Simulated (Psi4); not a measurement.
**HBS (hydrogen boron sulfide), step by step**

Wanted: a geometry optimisation (B97-3c/def2-mTZVP), then vibrational wavenumbers, then a single-point energy (DLPNO-CCSD(T)/cc-pVTZ) of HBS (hydrogen boron sulfide). 

The calculation is run with Psi4 1.11.

**The experiment to reproduce.**

From NIST CCCBDB, for the gas: dipole moment 1.3 D.

The runs below are set against these values where they give the same quantity.

## 1. The system as given

HBS has 3 atoms, charge 0, and is taken as a singlet. As SMILES, `B=S`. The shape is that of a GFN2-xTB optimisation. The run starts from this shape.

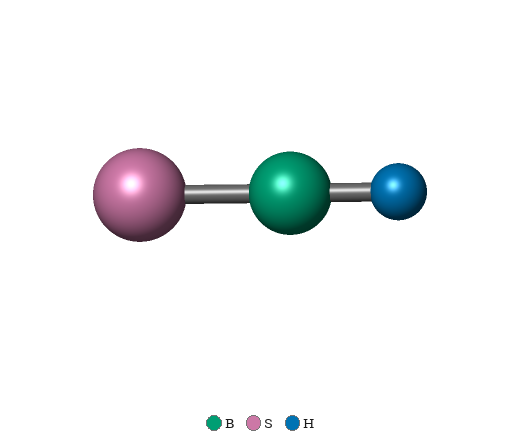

The structure, seen from a chosen angle (boron teal, sulfur pink, hydrogen blue).

## 2. A structure relaxation at B97-3c/def2-mTZVP (density fitting) (run 1)

The input, bhs.py:

```python
import psi4

psi4.set_memory('1600 MB')
psi4.set_num_threads(1)
psi4.core.set_output_file('output.dat', False)

geom = psi4.geometry("""
0 1
B     -0.041030    -0.016100     0.142540
S      0.395320     0.146510    -1.379660
H     -0.354300    -0.130410     1.237110
""")

psi4.set_options({
    'geom_maxiter': 60,
})

energy_value = psi4.optimize("b97-3c")
print(f'total energy {energy_value:.8f} hartree = {energy_value * 27.211386:.5f} eV')
print(geom.to_string(dtype='xyz', units='Angstrom'))
for k, v in sorted(psi4.core.scalar_variables().items()):
    print(f'{k:45s} {v:18.10f}')
```

Run with:

```bash
python bhs.py
```

output.dat:

```text
[...]
  Running in cs symmetry.
[...]
  Nuclear repulsion =   32.001458659151062
[...]
  Multiplicity = 1
[...]
  Nalpha       = 11
  Nbeta        = 11
[...]
    Number of basis functions: 44
[...]
   @DF-RKS iter   1:  -423.43620315345868   -2.27241e-01   1.38227e-02 ADIIS/DIIS
[...]
   @DF-RKS iter   7:  -423.57691951926012   -5.11591e-13   2.65618e-09 DIIS
[...]
    Orbital Energies [Eh]
    ---------------------
    Doubly Occupied:
       1Ap   -88.028309     2Ap    -7.721518     3Ap    -6.579091
       4Ap    -5.747702     1App   -5.747132     5Ap    -5.747132
       6Ap    -0.669373     7Ap    -0.438424     8Ap    -0.344384
       2App   -0.270397     9Ap    -0.270397
[...]
  @DF-RKS Final Energy:  -423.57691951926012
   => Energetics <=
    Nuclear Repulsion Energy =             31.7012532738424326
    One-Electron Energy =                -646.5448123569213976
    Two-Electron Energy =                 221.2708212659216258
    DFT Exchange-Correlation Energy =     -29.9947441737635216
    Empirical Dispersion Energy =          -0.0094375283392643
    VV10 Nonlocal Energy =                  0.0000000000000000
    Total Energy =                       -423.5769195192601160
[...]
 Multipole Moments:
 ------------------------------------------------------------------------------------
     Multipole            Electronic (a.u.)      Nuclear  (a.u.)        Total (a.u.)
 ------------------------------------------------------------------------------------
 L = 1.  Multiply by 2.5417464519 to convert [e a0] to [Debye]
 Dipole X            :          0.5223839           -1.0615025           -0.5391186
 Dipole Y            :          0.0534704           -0.1094002           -0.0559298
 Dipole Z            :          0.0000000            0.0000000            0.0000000
 Magnitude           :                                                    0.5420120
[...]
  -Total Gradient:
     Atom            X                  Y                   Z
    ------   -----------------  -----------------  -----------------
       1        0.000096111006    -0.000028097236     0.000000000000
       2       -0.000088520884     0.000006817678     0.000000000000
       3        0.000003956832     0.000022409220     0.000000000000
[...]
    Final optimized geometry and variables:
    Molecular point group: cs
    Full point group: Cs
    Geometry (in Angstrom), charge = 0, multiplicity = 1:
    B           -1.132982060547    -0.117599778984     0.000000000000
    S            0.462566121989     0.047986570746     0.000000000000
    H           -2.297870591712    -0.237678337563     0.000000000000
[...]
```

Standard output:

```text
Some dependencies such as QCElemental have not yet finished migration to pydantic v2. If issues are encountered please downgrade pydantic or upgrade QCElemental as appropriate
Optimizer: Optimization complete!
total energy -423.57691952 hartree = -11526.11506 eV
3
0 1 BHS
B                    -1.132982060547    -0.117599778984     0.000000000000
S                     0.462566121989     0.047986570746     0.000000000000
H                    -2.297870591712    -0.237678337563     0.000000000000

B973C DISPERSION CORRECTION ENERGY                 -0.0039153526
CURRENT ENERGY                                   -423.5769195193
CURRENT REFERENCE ENERGY                         -423.5769195193
DD SOLVATION ENERGY                                 0.0000000000
DFT FUNCTIONAL TOTAL ENERGY                      -423.5674819909
DFT TOTAL ENERGY                                 -423.5769195193
DFT VV10 ENERGY                                     0.0000000000
DFT XC ENERGY                                     -29.9947441738
DISPERSION CORRECTION ENERGY                       -0.0039153526
GRID ELECTRONS ALPHA                               10.9999996244
GRID ELECTRONS BETA                                10.9999996244
GRID ELECTRONS TOTAL                               21.9999992488
NUCLEAR REPULSION ENERGY                           31.7012532738
ONE-ELECTRON ENERGY                              -646.5448123569
OPTIMIZATION ITERATIONS                             3.0000000000
PCM POLARIZATION ENERGY                             0.0000000000
PE ENERGY                                           0.0000000000
SCF ITERATION ENERGY                             -423.5769195193
SCF ITERATIONS                                      7.0000000000
SCF TOTAL ENERGY                                 -423.5769195193
TWO-ELECTRON ENERGY                               221.2708212659
XC GRID RADIAL POINTS                              75.0000000000
XC GRID SPHERICAL POINTS                          302.0000000000
XC GRID TOTAL POINTS                            65302.0000000000
```

It took 9 s on 1 thread of AMD EPYC 7B13 (Zen 3), shared host; peak memory 0.3 GiB.

Steps, from the record of the run:

```tsv
step	energy from the first frame kept (eV)	largest force (eV/Å)
0	0.0000	0.7446
1	-0.0132	0.0640
2	-0.0132	0.0051
```

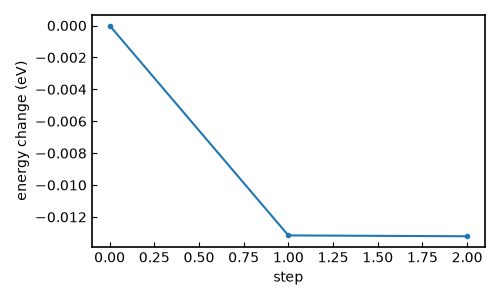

Energy along the run.

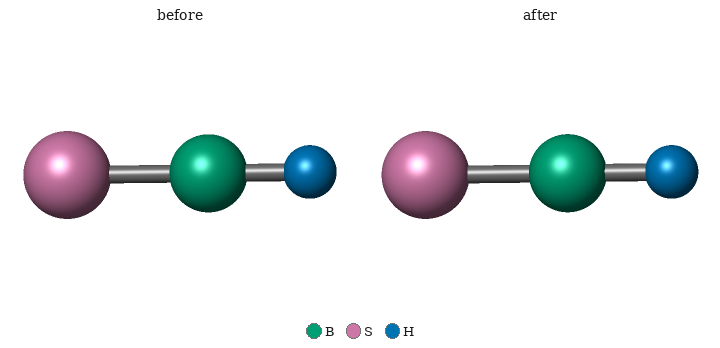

Before and after, at one scale.

After the run. Bond lengths: B1–S2 1.604 Å, B1–H3 1.171 Å. Angles: S2–B1–H3 180.0°.

## 3. Vibrational wavenumbers at B97-3c/def2-mTZVP (density fitting) (run 2)

The input, job.dat:

```
memory 1.6 GB

molecule molecule1 {
  0 1
  B      0.000000     0.000000    -0.144352
  S      0.000000     0.000000     1.459765
  H      0.000000     0.000000    -1.315413
}

set globals {
  t 600.0
  rotational_symmetry_number 1
}

e_tot, wfn = freq('b97-3c', return_wfn=True)
print_variables()
```

Run with:

```bash
psi4 job.dat job.out -n 1
```

job.out:

```text
[...]
  Running in c2v symmetry.
[...]
  Nuclear repulsion =   31.701261628110551
[...]
  Multiplicity = 1
[...]
  Nalpha       = 11
  Nbeta        = 11
[...]
    Number of basis functions: 44
[...]
   @DF-RKS iter   1:  -423.44493567179302   -2.45344e-01   1.71924e-02 ADIIS/DIIS
[...]
  Running in cs symmetry.
[...]
   @DF-RKS iter  11:  -423.57691937173513    1.13687e-13   1.97720e-09 DIIS
[...]
  @DF-RKS Final Energy:  -423.57691937173513
   => Energetics <=
    Nuclear Repulsion Energy =             31.7012546272897850
    One-Electron Energy =                -646.5448160896131640
    Two-Electron Energy =                 221.2708232242478630
    DFT Exchange-Correlation Energy =     -29.9947436183049128
    Empirical Dispersion Energy =          -0.0094375153547179
    VV10 Nonlocal Energy =                  0.0000000000000000
    Total Energy =                       -423.5769193717351300
[...]
 Multipole Moments:
 ------------------------------------------------------------------------------------
     Multipole            Electronic (a.u.)      Nuclear  (a.u.)        Total (a.u.)
 ------------------------------------------------------------------------------------
 L = 1.  Multiply by 2.5417464519 to convert [e a0] to [Debye]
 Dipole X            :          0.0000000            0.0000000            0.0000000
 Dipole Y            :         -0.0023405            0.0024306            0.0000900
 Dipole Z            :          0.5251143           -1.0671250           -0.5420107
 Magnitude           :                                                    0.5420107
[...]
  -Total Gradient:
     Atom            X                  Y                   Z
    ------   -----------------  -----------------  -----------------
       1        0.000000000000    -0.000118609113     0.000094474753
       2        0.000000000000     0.000049861561    -0.000087887959
       3        0.000000000000     0.000068533000     0.000005017144
[...]
  ==> Harmonic Vibrational Analysis <==
[...]
  Freq [cm^-1]                 695.7827            695.7827           1171.9962
[...]
  IR activ [km/mol]             0.1836              0.1836             41.8549
[...]
  Freq [cm^-1]                2794.3819
[...]
  IR activ [km/mol]            27.3087
[...]
  Total E_0, Enthalpy at 0 [K]                                                         -423.56471324 [Eh]
[...]
  Total H, Enthalpy at  600.00 [K]                                                     -423.55623217 [Eh]
[...]
  Total G, Gibbs energy at  600.00 [K]                                                 -423.61216390 [Eh]
[...]
```

It took 21 s on 1 thread of AMD EPYC 7B13 (Zen 3), shared host; peak memory 0.3 GiB.

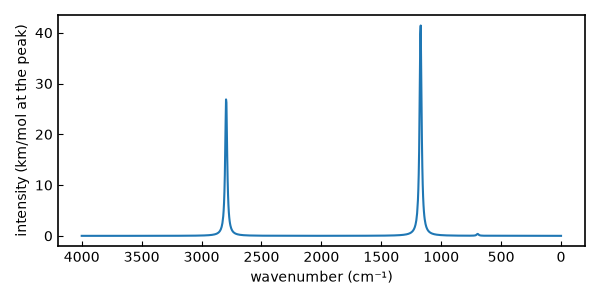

Harmonic infrared spectrum, unscaled, lines broadened by 10 cm⁻¹.

## 4. A single-point energy at DLPNO-CCSD(T)/cc-pVTZ (density fitting, density fitting for correlation) (run 3)

The input, calc.in:

```
memory 1600 MB

molecule mol {
  0 1
  B     -0.043197    -0.016204     0.150601
  S      0.396371     0.146669    -1.383493
  H     -0.363978    -0.134314     1.270661
  units angstrom
}

set {
  basis cc-pVTZ
  scf_type df
  freeze_core true
}

e = energy("dlpno-ccsd(t)")
print_variables()
```

Run with:

```bash
psi4 calc.in calc.out -n 1
```

calc.out:

```text
[...]
  Running in c1 symmetry.
[...]
  Nuclear repulsion =   31.701256779784206
[...]
  Multiplicity = 1
[...]
  Nalpha       = 11
  Nbeta        = 11
[...]
    Number of basis functions: 78
[...]
   @DF-RHF iter   1:  -422.81616511700724   -6.56585e-01   2.49396e-03 ADIIS/DIIS
[...]
    Orbital Energies [Eh]
    ---------------------
    Doubly Occupied:
       1A    -91.943123     2A     -8.948845     3A     -7.677930
       4A     -6.629521     5A     -6.628392     6A     -6.628392
       7A     -0.967530     8A     -0.660940     9A     -0.518986
      10A     -0.401512    11A     -0.401512
[...]
  @DF-RHF Final Energy:  -422.83512816872638
   => Energetics <=
    Nuclear Repulsion Energy =             31.7012567797842060
    One-Electron Energy =                -646.2594028574935692
    Two-Electron Energy =                 191.7230179089829392
    Total Energy =                       -422.8351281687264418
[...]
 Multipole Moments:
 ------------------------------------------------------------------------------------
     Multipole            Electronic (a.u.)      Nuclear  (a.u.)        Total (a.u.)
 ------------------------------------------------------------------------------------
 L = 1.  Multiply by 2.5417464519 to convert [e a0] to [Debye]
 Dipole X            :          0.2579076           -1.0615030           -0.8035954
 Dipole Y            :          0.0260028           -0.1093984           -0.0833955
 Dipole Z            :          0.0000000            0.0000000            0.0000000
 Magnitude           :                                                    0.8079111
[...]
   * WARNING: This answer will likely vary from one obtained by a energy('dlpno-mp2') call
                due to lack of a semi-canonical MP2 prescreening step in DLPNO-MP2, as well
[...]
  @LCCSD(T) iter   4:  -0.015820221131 -6.629e-08  2.129e-08        1
[...]
  "DLPNO PNO TRUNCATION ERROR"      =>      -0.000163900297
  "DLPNO SC-LMP2 PAIR ENERGY"       =>       0.000000000000
[...]
```

It took 21 s on 1 thread of AMD EPYC 7B13 (Zen 3), shared host; peak memory 0.34 GiB.

## 5. Results

| quantity | value |
| --- | --- |
| run 1, B97-3c/def2-mTZVP: total energy at the end | -423.57692 Eh |
| run 1, B97-3c/def2-mTZVP: dipole moment | 1.38 D |
| run 1, B97-3c/def2-mTZVP: HOMO energy | -7.36 eV |
| run 1, B97-3c/def2-mTZVP: LUMO energy | -1.97 eV |
| run 1, B97-3c/def2-mTZVP: HOMO–LUMO gap | 5.39 eV |
| run 2, B97-3c/def2-mTZVP: lowest harmonic wavenumber | 696 cm⁻¹ |
| run 2, B97-3c/def2-mTZVP: highest harmonic wavenumber | 2794 cm⁻¹ |
| run 2, B97-3c/def2-mTZVP: zero-point energy | 32.0 kJ/mol |
| run 2, B97-3c/def2-mTZVP: ideal-gas entropy at 600 K (symmetry number 1 as used) | 58.5 cal/(mol K) |
| run 3, DLPNO-CCSD(T)/cc-pVTZ: total energy | -423.13404 Eh |
| run 3, DLPNO-CCSD(T)/cc-pVTZ: HOMO energy (Hartree–Fock orbitals) | -10.93 eV |
| run 3, DLPNO-CCSD(T)/cc-pVTZ: LUMO energy (Hartree–Fock orbitals) | 2.20 eV |
| run 3, DLPNO-CCSD(T)/cc-pVTZ: HOMO–LUMO gap (Hartree–Fock orbitals) | 13.13 eV |
| run 3, DLPNO-CCSD(T)/cc-pVTZ: correlation energy (6 core orbitals frozen) | -298.9 mEh |
| run 3, DLPNO-CCSD(T)/cc-pVTZ: (T) correction | -15.85 mEh |
| run 3, DLPNO-CCSD(T)/cc-pVTZ: T1 diagnostic | 0.019 |

The optimisation (run 1, B97-3c/def2-mTZVP) took 3 steps and changed the energy by -0.013 eV. At B97-3c/def2-mTZVP: The measured dipole moment is 1.30 D (NIST CCCBDB); the computed value is 0.08 D (6 %) too high. All 4 modes (run 2, B97-3c/def2-mTZVP) are real, so the shape is a minimum at this level. The triples (run 3, DLPNO-CCSD(T)/cc-pVTZ) make up 5.3 % of the correlation energy.
